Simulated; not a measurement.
# Which axis? Three views of MgO

MgO, hexagonal, space group P6₃mc (No. 186); a = 3.303 Å and c = 5.022 Å. This is the relaxed structure, by PBEsol.

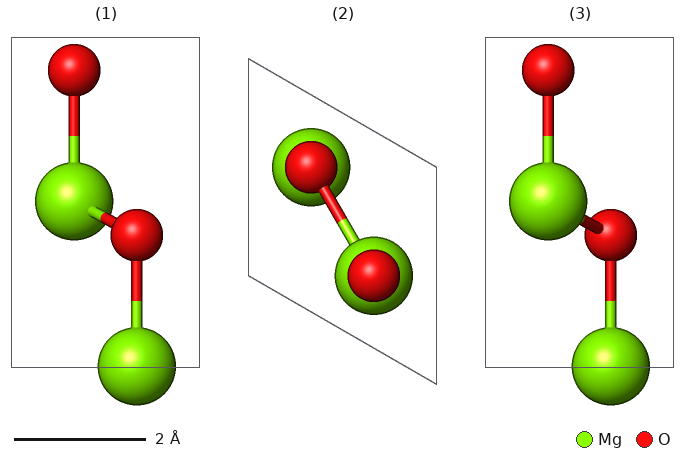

**Which panel looks down c?** Panel (2). Down c the outline of a hexagonal cell is a rhombus with angles of 60° and 120°, 3.30 Å on a side. The other two show rectangles of 2.86 by 5.02 Å, since a and b make an angle of 120° and so one of them is seen foreshortened.

Atoms that lie behind one another merge in such a view: the 4 balls drawn show at 4 places down a, 4 places down b and 2 places down c.

This is not the usual form of MgO, which has the space group Fm3̄m.

Cost of the run (cell relaxation, PBEsol, MgO, 4 atoms, k-mesh 9×9×6, cutoff 420 eV): 16 s of wall time on 4 threads of Arm Neoverse N1, shared host.
